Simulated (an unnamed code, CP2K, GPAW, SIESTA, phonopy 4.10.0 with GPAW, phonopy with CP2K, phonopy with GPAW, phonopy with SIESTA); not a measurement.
# GaAs (F-43m): modes at Γ in several programs, part 2 of 3

Aim: the zone-centre modes of GaAs (F-43m) from the forces on displaced atoms, in more than one program.

unnamed code; DFT LDA, scalar-relativistic, plane waves, PAW (first level; the others are named where they enter).

So far. Step 2 (A first look): A gap of 0.28 eV on this mesh is too small to trust, so smearing is kept; the start stands at -1.9 GPa. Step 4 (Tight relaxation): Little changed from the start: no atom moved by 0.005 Å and no cell edge by 0.1 %.

### 5. Linear response in the unnamed code

Linear response needs no supercell and no finite shift, so it serves as the reference. The response to a field is asked too, for the Born charges and infrared strengths.

The input, input.yaml:

```yaml
crystal:
  lattice:
    - [-2.8015501434, 0.0, 2.8015501434]
    - [0.0, 2.8015501434, 2.8015501434]
    - [-2.8015501434, 2.8015501434, 0.0]
  atoms:
    - { symbol: Ga, position: [0.0, 0.0, 0.0] }
    - { symbol: As, position: [0.25, 0.25, 0.25] }
kpoints:
  mp_grid: { grid: [12, 12, 12] }
hamiltonian:
  xc: lda
scf:
  occupations: { method: fixed }
output:
  eigenvalues: true
phonons:
  method: dfpt
  dielectric: true
  rigid_motions: translations
```

Launch:

```bash
$ dft run input.yaml --threads 4 --pin off --max-ram 9216MiB --backend cpu --events-out ev --progress --plain --runs-dir out
```

Numbers of over 12 decimals in the logs are rounded to 6 here.

The log of the run:

```text
[...]
Crystal: 2 atoms, lattice volume = 43.977 Å³
Basis set: ecut = 420 eV, 869 PW (Γ), exchange–correlation on 54×54×54 points (8 copies of the dense FFT grid, shifted against one another)
Bands: 18, of which v1, the nominal top of the filled ones, is band 14 counted from 1 (13 counted from 0)
Symmetry: 24 space group operations
k-points: 280 of 1728 (irreducible under 4 space group operations, time reversal used)
[...]
SCF iter   1: F=—  HF=-8481.300793 eV  |F-HF|=—  |Δ(HF+E_count)|=         —  Δρ=5.19e-3  dr2=7.72e-3  ethr=1.77e-3  ⟨swp⟩=4.8  Hψ=21317  notcnv=0  defer=485
[...]
SCF iter   8: F=-8481.297562 eV  HF=-8481.297562 eV  |F-HF|=1.82e-12  |Δ(HF+E_count)|=  6.73e-11  Δρ=7.02e-8  dr2=1.46e-12  ethr=1.00e-12  ⟨swp⟩=5.6  Hψ=22592  notcnv=0
SCF 1 converged in 8 iterations: F = -8481.297562 eV  dr2 = 1.46e-12
[...]
NSCF: frozen V_eff on 2 k-points
DFPT response loops at Γ: preconditioner auto → none (the input reference at scf.mixing.eps_inf says where Resta's filter doesn't serve); β = 0.50; Broyden in place of MSR1
── the response to a field inside a basis, on 14×14×14 k-points: an SCF that follows is theirs, and a resumed run solves both again ──
Bands: 15, of which v1, the nominal top of the filled ones, is band 14 counted from 1 (13 counted from 0)
k-points: 280
[...]
Eigensolver: Dense (280 Hₖ)
SCF iter   1: F=—  HF=-8481.295745 eV  |F-HF|=—  |Δ(HF+E_count)|=         —  Δρ=1.20e-4  dr2=3.06e-6  ethr=1.00e-1
[...]
SCF iter   4: F=-8481.295742 eV  HF=-8481.295742 eV  |F-HF|=9.91e-9  |Δ(HF+E_count)|=   1.09e-7  Δρ=4.75e-6  dr2=7.03e-9  ethr=1.72e-10
SCF 1 converged in 4 iterations: F = -8481.295742 eV  dr2 = 7.03e-9
[...]
WARN: field response: ε∞ stands inside a basis, on 14×14×14 points; the force constants stand on the 12×12×12 k-mesh, whose period is 9.24 times the interband length at k = (0.0000, 0.0000, 0.0000), direct gap 0.487 eV, under 14: take them and everything formed from them as unconverged, and compare with a denser kpoints.mp_grid
SCF converged after 8 iterations
Free energy (F): -8481.297562 eV
[...]
Internal energy: -8481.297562 eV  (E = F + TS)
E sigma→0 (E₀):  -8481.297562 eV
Fermi energy:    8.240040 eV
[...]
--- Band table (eV; the first three rows and the last of 280) ---
  k-point 0: bands = [... 10 lower, -4.7389, 8.2400, 8.2400, 8.2400, 8.7274, 11.9355, 11.9355, 11.9355]
  k-point 1: bands = [... 10 lower, -4.6539, 6.9869, 8.1207, 8.1207, 9.5863, 12.0894, 12.1106, 12.1106]
  k-point 2: bands = [... 10 lower, -4.4064, 5.4514, 7.8419, 7.8419, 9.8361, 12.4999, 12.4999, 12.9005]
  k-point 279: bands = [... 10 lower, -2.1283, 1.2419, 5.4606, 5.4606, 9.5423, 9.7846, 18.5007, 18.5007]
--- Phonons (Γ-DFPT): 2 representative perturbations + reference, on 280 of 1728 k-points (Σ response iterations 7) ---
  k mesh reduced under 4 symmetry operations, with k and −k counted as one. Each operation leaves every solved perturbation unchanged. A smaller set is not considered because the run solves the response to a homogeneous field
  ASR residual: 6.102e-5 → 0.000e0 eV/Å²; symmetrization residual: 3.689e-6 eV/Å²
  ASR residual per site (eV/Å²): 5.01e-6 6.10e-5
  Γ frequencies (cm⁻¹): 0.00 0.00 0.00 268.72 268.72 268.72
  ε∞ (high-frequency dielectric tensor):
       14.000107     0.000000     0.000000
        0.000000    14.000107    -0.000000
        0.000000    -0.000000    14.000107
  ε⁰ (static dielectric tensor: ions relaxed, cell fixed):
       15.823464     0.000000     0.000000
        0.000000    15.823464    -0.000000
        0.000000    -0.000000    15.823464
  ε⁰ − ε∞ (ionic part):
        1.823357     0.000000    -0.000000
        0.000000     1.823357     0.000000
       -0.000000     0.000000     1.823357
  softest optical mode at Γ: 268.72 cm⁻¹; the repairs (sum rule, projections) moved no ω² at Γ by more than (0.55 cm⁻¹)²
  Born effective charges Z* (e; rows j = field, columns β = displacement):
    site 0:
         2.06146   -0.00000   -0.00000
         0.00000    2.06146    0.00000
         0.00000    0.00000    2.06146
    site 1:
        -2.06146    0.00000    0.00000
        -0.00000   -2.06146   -0.00000
        -0.00000   -0.00000   -2.06146
  Z* charge neutrality: 2.956e-5 e pre-enforcement
  solved inside a basis spanned on kpoints, on 14×14×14 k-points transformed towards the longest dipole: ε∞ is read to err by 4.0e-2, Z* by 1.6e-2 e (field_mesh: kpoints solves on kpoints); Z* is corrected for what the basis lacks
  optical modes at Γ without the LO–TO term, one row a degenerate level:
      ω (cm⁻¹)  modes    IR ((D/Å)²/amu)
        268.72      3             8.1443
  optical modes at Γ + LO–TO along q̂ = [1.0000, 0.0000, 0.0000]:
      ω (cm⁻¹)  modes    IR ((D/Å)²/amu)
        268.72      2             5.4295
        285.68      1             2.7148
  optical modes at Γ + LO–TO along q̂ = [0.0000, 1.0000, 0.0000]:
      ω (cm⁻¹)  modes    IR ((D/Å)²/amu)
        268.72      2             5.4295
        285.68      1             2.7148
  optical modes at Γ + LO–TO along q̂ = [0.0000, 0.0000, 1.0000]:
      ω (cm⁻¹)  modes    IR ((D/Å)²/amu)
        268.72      2             5.4295
        285.68      1             2.7148
```

It took 1.7 min on 4 threads of AMD EPYC 7R13 (Zen 3), shared host; peak memory 1.3 GiB.

Numbers from this step:

- sum-rule residual before enforcement: 6.10e-5 eV/Å²
- miss of the charge sum rule: 2.96e-5 e
- estimated error of the dielectric tensor: 0.03994
- estimated error of the Born charges: 0.01561 e
- highest optical zone-centre mode (no LO-TO term): 268.7 cm⁻¹
- lowest optical zone-centre mode: 268.7 cm⁻¹
- mean high-frequency dielectric constant: 14.00
- largest Born charge in size (third of the trace): 2.062 e
- mean static dielectric constant: 15.82
- highest mode moved by the LO-TO term: 285.7 cm⁻¹

No LO-TO term; unit eigenvectors of the mass-weighted matrix. Modes at Γ, with each element's share of the kinetic energy:

| mode | frequency (cm⁻¹) | symmetry | Ga % | As % |
| --- | --- | --- | --- | --- |
| 1 | 0.0 | T2 | 48 | 52 |
| 2 | 0.0 | T2 | 48 | 52 |
| 3 | 0.0 | T2 | 48 | 52 |
| 4 | 268.7 | T2 | 52 | 48 |
| 5 | 268.7 | T2 | 52 | 48 |
| 6 | 268.7 | T2 | 52 | 48 |

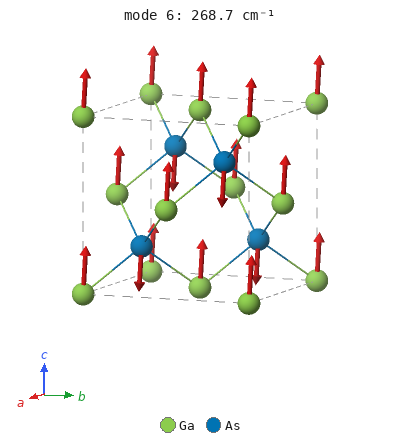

Displacement patterns of mode 6 at Γ; arrows are exaggerated. Bonds to atoms that aren't drawn are left out. Some periodic images of atoms are drawn too.

Transverse modes. Lines of the infrared spectrum (strongest = 100):

| position (cm⁻¹) | label | IR intensity ((D/Å)²/amu), degenerate modes summed, relative |
| --- | --- | --- |
| 269 | T2 | 100 |

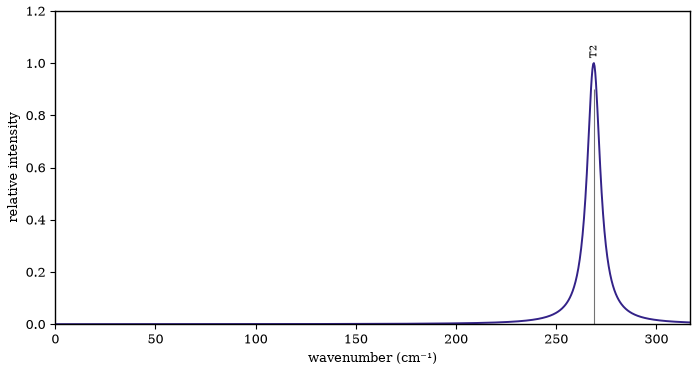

The infrared spectrum, broadened with Lorentzians of width 8 cm⁻¹; bars mark the lines.

The lowest optical mode at Γ lies at 269 cm⁻¹.

### 6. Displaced cells, GPAW LDA

At the zone centre all cells move alike, so single atoms of the unit cell are moved, by 0.01 Å along the few directions that symmetry leaves unlike. Plane waves don't move with the atoms and converge with the cutoff; the PAW setups add fixed atomic parts.

This step: DFT LDA, scalar-relativistic, plane waves, GPAW PAW setups (GPAW 26.7.0).

The input, forces.py:

```python
import os
import numpy as np
from ase.io import read, write
from gpaw import GPAW, PW, FermiDirac
from glob import glob
from ase.parallel import parprint, world

def calculator(label):
    return GPAW(mode=PW(400), xc='LDA', kpts={'size': (12, 12, 12), 'gamma': True}, occupations=FermiDirac(0.01),
                convergence={'forces': 1e-4, 'density': 1e-7}, maxiter=200, txt=label + '.txt')

forces = []
for name in sorted(glob('POSCAR-*')):
    atoms = read(name, format='vasp')
    atoms.calc = calculator(name.replace('POSCAR', 'disp'))
    forces.append(atoms.get_forces())
    parprint(name, 'energy', round(atoms.get_potential_energy(), 6), 'eV  largest force', round(float(abs(forces[-1]).max()), 5), 'eV/A', flush=True)
if world.rank == 0:
    np.save('forces.npy', np.array(forces))
```

The input, POSCAR:

```
Ga As
 1.0000000000000000
    -2.8015501434180052    0.0000000000000000    2.8015501434180052
    -0.0000000000000000    2.8015501434180052    2.8015501434180052
    -2.8015501434180052    2.8015501434180052    0.0000000000000000
 Ga  As 
   1   1
Direct
 -0.0000000000000000 -0.0000000000000000  0.0000000000000000
  0.2500000000000000  0.2500000000000000  0.2499999999999999
```

The input, displace.py:

```python
import phonopy
from phonopy.interface.calculator import read_crystal_structure, write_supercells_with_displacements

cell, info = read_crystal_structure('POSCAR', interface_mode='vasp')
ph = phonopy.Phonopy(cell, supercell_matrix=[1, 1, 1], primitive_matrix='P')
ph.generate_displacements(distance=0.01)
write_supercells_with_displacements('vasp', ph.supercell, ph.supercells_with_displacements)
ph.save('phonopy_disp.yaml')
print(len(ph.supercells_with_displacements), 'displaced supercells of', len(ph.supercell), 'atoms')
```

Launch:

```bash
$ python displace.py
$ mpirun -n 4 gpaw python forces.py
```

The log of the run:

```text
POSCAR-001 energy -9.611952 eV  largest force 0.07337 eV/A
POSCAR-002 energy -9.611952 eV  largest force 0.07337 eV/A
```

Numbers from this step:

```
net force left over, by displaced cell : 0, 0 eV/Å
```

The largest force component is 0.073 eV/Å.

### 7. From forces to phonons, GPAW LDA

Forces over shifts give the constants, symmetry fills in the rest, and the drift of the forces is removed so that the acoustic modes vanish at Γ.

The input, phonons.py:

```python
import numpy as np
import phonopy

ph = phonopy.load('phonopy_disp.yaml', produce_fc=False, is_nac=False)
f = np.load('forces.npy')
ph.forces = f - f.mean(axis=1, keepdims=True)
ph.produce_force_constants()
ph.symmetrize_force_constants()
ph.run_qpoints([[0, 0, 0]])
print('THz', np.round(ph.qpoints.frequencies[0], 3))
ph.set_irreps([0, 0, 0], degeneracy_tolerance=0.05)
ph.show_irreps()
```

Launch:

```bash
$ python phonons.py
```

The log of the run:

```text
THz [-0.   -0.    0.    8.38  8.38  8.38]

-------------------------------
  Irreducible representations
-------------------------------
q-point: [0. 0. 0.]
Point group: -43m
Point group at q-point: -43m

Original rotation matrices:

     1         2         3         4         5         6
 --------  --------  --------  --------  --------  --------
  1  0  0  -1 -1 -1   0  1  0   0  0  1   0  0  1   1  0  0
  0  1  0   0  0  1   1  0  0  -1 -1 -1  -1 -1 -1   0  1  0
  0  0  1   1  0  0  -1 -1 -1   0  1  0   1  0  0  -1 -1 -1

     7         8         9        10        11        12
 --------  --------  --------  --------  --------  --------
 -1 -1 -1   0  1  0   0  0  1   1  0  0  -1 -1 -1   0  1  0
  0  0  1   1  0  0   0  1  0   0  0  1   1  0  0  -1 -1 -1
  0  1  0   0  0  1  -1 -1 -1   0  1  0   0  0  1   1  0  0

    13        14        15        16        17        18
 --------  --------  --------  --------  --------  --------
  1  0  0  -1 -1 -1   0  1  0   0  0  1  -1 -1 -1   0  1  0
 -1 -1 -1   0  1  0   0  0  1   1  0  0   0  1  0   0  0  1
  0  1  0   0  0  1   1  0  0  -1 -1 -1   1  0  0  -1 -1 -1

    19        20        21        22        23        24
 --------  --------  --------  --------  --------  --------
  0  0  1   1  0  0   0  1  0   0  0  1   1  0  0  -1 -1 -1
  1  0  0  -1 -1 -1  -1 -1 -1   0  1  0   0  0  1   1  0  0
  0  1  0   0  0  1   0  0  1   1  0  0  -1 -1 -1   0  1  0

Transformation matrix:

-0.500  0.000 -0.500
 0.000  0.500  0.500
 0.500  0.500  0.000

Rotation matrices after transformation matrix:

     E        S4        C2        S4        C2        sgd
 --------  --------  --------  --------  --------  --------
  1  0  0   0  1  0  -1  0  0   0 -1  0   1  0  0   0  1  0
  0  1  0  -1  0  0   0 -1  0   1  0  0   0 -1  0   1  0  0
  0  0  1   0  0 -1   0  0  1   0  0 -1   0  0 -1   0  0  1

    C2        sgd       C3        sgd       C3        S4
 --------  --------  --------  --------  --------  --------
 -1  0  0   0 -1  0   0  0  1   0  0 -1   0  0  1   0  0 -1
  0  1  0  -1  0  0   1  0  0   0  1  0  -1  0  0   0 -1  0
  0  0 -1   0  0  1   0  1  0  -1  0  0   0 -1  0   1  0  0

    C3        sgd       C3        S4        C3        S4
 --------  --------  --------  --------  --------  --------
  0  0 -1   0  0  1   0  0 -1   0  0  1   0  1  0  -1  0  0
  1  0  0   0  1  0  -1  0  0   0 -1  0   0  0  1   0  0 -1
  0 -1  0   1  0  0   0  1  0  -1  0  0   1  0  0   0  1  0

    C3        sgd       C3        sgd       C3        S4
 --------  --------  --------  --------  --------  --------
  0 -1  0   1  0  0   0 -1  0   1  0  0   0  1  0  -1  0  0
  0  0  1   0  0 -1   0  0 -1   0  0  1   0  0 -1   0  0  1
 -1  0  0   0 -1  0   1  0  0   0  1  0  -1  0  0   0 -1  0

Character table:

  1 (  -0.000): T2
    ( 3,   0.0) ( 1, 180.0) ( 1, 180.0) ( 1, 180.0) ( 1, 180.0) ( 1,   0.0)
    ( 1, 180.0) ( 1,   0.0) ( 0,   0.0) ( 1,   0.0) ( 0,   0.0) ( 1, 180.0)
    ( 0,   0.0) ( 1,   0.0) ( 0,   0.0) ( 1, 180.0) ( 0,   0.0) ( 1, 180.0)
    ( 0,   0.0) ( 1,   0.0) ( 0,   0.0) ( 1,   0.0) ( 0,   0.0) ( 1, 180.0)

  4 (   8.380): T2
    ( 3,   0.0) ( 1, 180.0) ( 1, 180.0) ( 1, 180.0) ( 1, 180.0) ( 1,   0.0)
    ( 1, 180.0) ( 1,   0.0) ( 0,   0.0) ( 1,   0.0) ( 0,   0.0) ( 1, 180.0)
    ( 0,   0.0) ( 1,   0.0) ( 0,   0.0) ( 1, 180.0) ( 0,   0.0) ( 1, 180.0)
    ( 0,   0.0) ( 1,   0.0) ( 0,   0.0) ( 1,   0.0) ( 0,   0.0) ( 1, 180.0)
```

Worked out from the results:

| Item | Value |
| --- | --- |
| highest optical zone-centre mode (no LO-TO term) | 279.5 cm⁻¹ |
| lowest optical zone-centre mode | 279.5 cm⁻¹ |

No LO-TO term; unit eigenvectors of the mass-weighted matrix. The modes at Γ (shares of kinetic energy by element, %):

| mode | frequency (cm⁻¹) | symmetry | Ga % | As % |
| --- | --- | --- | --- | --- |
| 1 | 0.0 | T2 | 48 | 52 |
| 2 | 0.0 | T2 | 48 | 52 |
| 3 | 0.0 | T2 | 48 | 52 |
| 4 | 279.5 | T2 | 52 | 48 |
| 5 | 279.5 | T2 | 52 | 48 |
| 6 | 279.5 | T2 | 52 | 48 |

The highest optical mode goes from 269 cm⁻¹ in the first level to 280 cm⁻¹ in the same cell.

### 8. Side by side: unnamed-code LDA and GPAW LDA 400

Both runs label their modes, so like is set beside like.

Worked out from the results:

| Property | Result |
| --- | --- |
| root-mean-square difference | 10.8 cm⁻¹ |
| largest difference | 10.8 cm⁻¹ |

Optical modes, paired by symmetry label. Frequencies side by side, by row:

| q (reciprocal lattice) | mode | unnamed-code LDA (cm⁻¹) | GPAW LDA 400 (cm⁻¹) |
| --- | --- | --- | --- |
| 0 0 0 | 4 | 268.7 | 279.5 |
| 0 0 0 | 5 | 268.7 | 279.5 |
| 0 0 0 | 6 | 268.7 | 279.5 |

The largest difference on the solved modes is 10.8 cm⁻¹, 4.0 % of the first level's highest frequency, on a mode that goes from 269 to 280 cm⁻¹.

### 9. The level's own cell, SIESTA LDA DZP

A level has its own equilibrium cell, which is sought here; levels that aren't relaxed below take the first one's cell. Strictly confined atomic orbitals (DZP) keep the basis small; forces then carry an error of the basis and a ripple from the real-space grid.

This step: DFT LDA, numerical atomic orbitals (DZP), PseudoDojo norm-conserving pseudopotentials converted to PSML (SIESTA 5.4.2).

The input, relax.py:

```python
import os
import numpy as np
from ase.io import read, write
from ase.units import Rydberg
from ase.calculators.siesta import Siesta
from ase.calculators.siesta.parameters import Species
from ase.constraints import FixSymmetry
from ase.optimize import BFGS
from ase.filters import FrechetCellFilter

def calculator(label):
    return Siesta(label='siesta', directory=label, command='mpirun -n 4 siesta < PREFIX.fdf > PREFIX.out', xc='PW92', basis_set='DZP',
                  energy_shift=0.02 * Rydberg, mesh_cutoff=800 * Rydberg, spin='non-polarized', pseudo_path=os.path.abspath('pseudo'), symlink_pseudos=True,
                  species=[Species(symbol=e, basis_set='DZP', pseudopotential=e + '.psml') for e in ['Ga', 'As']],
                  fdf_arguments={'kgrid.MonkhorstPack': ['12 0 0 0.0', '0 12 0 0.0', '0 0 12 0.0'], 'SCF.DM.Tolerance': 1e-6, 'MaxSCFIterations': 200, 'SCF.MustConverge': True,
                                 'ElectronicTemperature': '0.01 eV', 'SCF.Mixer.Weight': 0.2, 'SCF.Mixer.History': 8, 'Diag.ParallelOverK': True,
                                 'Grid.CellSampling': ['0.5 0.5 0.0', '0.5 0.0 0.5', '0.0 0.5 0.5']})

atoms = read('POSCAR')
atoms.set_constraint(FixSymmetry(atoms, symprec=1e-3))
atoms.calc = calculator('relax')
opt = BFGS(FrechetCellFilter(atoms), trajectory='relax.traj')
if not opt.run(fmax=0.002, steps=80):
    raise RuntimeError('relaxation not converged')
print('cell', atoms.cell.cellpar().round(4), 'volume per atom', round(atoms.get_volume() / len(atoms), 4))
```

POSCAR is that of step 6.

Launch:

```bash
$ python relax.py
```

The log of the run:

```text
[clock times left out]
Step          Energy          fmax
BFGS:    0    -4958.234846        0.170546
BFGS:    1    -4958.235958        0.134760
BFGS:    2    -4958.237780        0.001872
cell [ 3.9851  3.9851  3.9851 60.     60.     60.    ] volume per atom 22.3748
```

The steps of the relaxation:

| step | energy less that of the first step (eV) | largest force (eV/Å) | volume (Å³) |
| --- | --- | --- | --- |
| 1 | 0.0000 | 0.0005 | 43.98 |
| 2 | -0.0011 | 0.0011 | 44.14 |
| 3 | -0.0029 | 0.0024 | 44.75 |

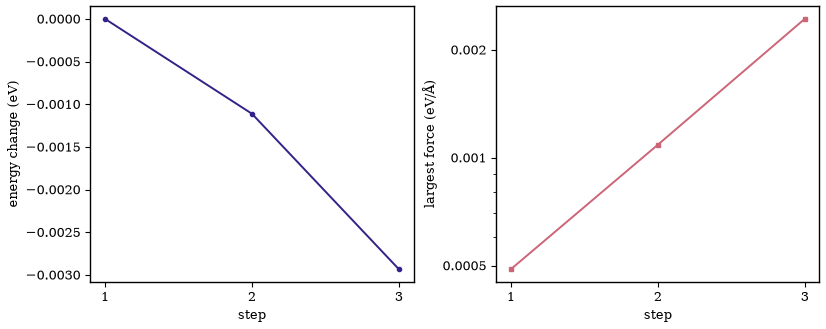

Energy and largest force along the relaxation.

| conventional cell, symmetrised | before | after | change |
| --- | --- | --- | --- |
| a (Å) | 5.603 | 5.636 | +0.6 % |
| b (Å) | 5.603 | 5.636 | +0.6 % |
| c (Å) | 5.603 | 5.636 | +0.6 % |
| volume (Å³/atom) | 21.99 | 22.37 | +1.8 % |

Final coordinates:

```cif
data_structure
_symmetry_space_group_name_H-M 'P 1'
_symmetry_Int_Tables_number 1
_cell_length_a 3.9851
_cell_length_b 3.9851
_cell_length_c 3.9851
_cell_angle_alpha 60.000
_cell_angle_beta 60.000
_cell_angle_gamma 60.000
_cell_volume 44.75
loop_
_atom_site_label
_atom_site_type_symbol
_atom_site_fract_x
_atom_site_fract_y
_atom_site_fract_z
_atom_site_occupancy
Ga1 Ga 0.00000 0.00000 0.00000 1
As2 As 0.25000 0.25000 0.25000 1
```

Numbers from this step:

| Quantity | Value |
| --- | --- |
| volume per atom | 22.37 Å³ |

Its volume is 1.8 % above that of the first level.

### 10. Displaced cells, SIESTA LDA DZP (own cell)

The input, forces.py:

```python
import os
import numpy as np
from ase.io import read, write
from ase.units import Rydberg
from ase.calculators.siesta import Siesta
from ase.calculators.siesta.parameters import Species
from glob import glob

def calculator(label):
    return Siesta(label='siesta', directory=label, command='mpirun -n 4 siesta < PREFIX.fdf > PREFIX.out', xc='PW92', basis_set='DZP',
                  energy_shift=0.02 * Rydberg, mesh_cutoff=800 * Rydberg, spin='non-polarized', pseudo_path=os.path.abspath('pseudo'), symlink_pseudos=True,
                  species=[Species(symbol=e, basis_set='DZP', pseudopotential=e + '.psml') for e in ['Ga', 'As']],
                  fdf_arguments={'kgrid.MonkhorstPack': ['12 0 0 0.0', '0 12 0 0.0', '0 0 12 0.0'], 'SCF.DM.Tolerance': 1e-6, 'MaxSCFIterations': 200, 'SCF.MustConverge': True,
                                 'ElectronicTemperature': '0.01 eV', 'SCF.Mixer.Weight': 0.2, 'SCF.Mixer.History': 8, 'Diag.ParallelOverK': True,
                                 'Grid.CellSampling': ['0.5 0.5 0.0', '0.5 0.0 0.5', '0.0 0.5 0.5']})

forces = []
for name in sorted(glob('POSCAR-*')):
    atoms = read(name, format='vasp')
    atoms.calc = calculator(name.replace('POSCAR', 'disp'))
    forces.append(atoms.get_forces())
    print(name, 'energy', round(atoms.get_potential_energy(), 6), 'eV  largest force', round(float(abs(forces[-1]).max()), 5), 'eV/A', flush=True)
np.save('forces.npy', np.array(forces))
```

The input, POSCAR:

```
Ga As
 1.0000000000000000
    -2.8178619000000005    0.0000000000000000    2.8178619000000005
     0.0000000000000000    2.8178619000000009    2.8178619000000005
    -2.8178619000000005    2.8178619000000009    0.0000000000000000
 Ga  As 
   1   1
Direct
 -0.0000000000000000  0.0000000000000000 -0.0000000000000000
  0.2500000000000000  0.2500000000000000  0.2500000000000000
```

displace.py is that of step 6.

Launch:

```bash
$ python displace.py
$ python forces.py
```

The log of the run:

```text
POSCAR-001 energy -4958.237235 eV  largest force 0.07719 eV/A
POSCAR-002 energy -4958.237241 eV  largest force 0.07693 eV/A
```

Numbers from this step:

- net force left over, by displaced cell: 0.00143, 0.00144 eV/Å

The largest force component is 0.077 eV/Å.

(Part 2 of 3 ends here.)

[Host names and launcher messages were left out of these logs when they were recorded.]

[Logs are printed without paths, hosts, clocks, repeated set-up lines and the standing remarks that a program may print on its own settings, such as how far it seeks lower states.]

[Hosts, paths, dates, database ids (printed as entryN), source tags and the programs' standing remarks are cut or masked in the printed files.]
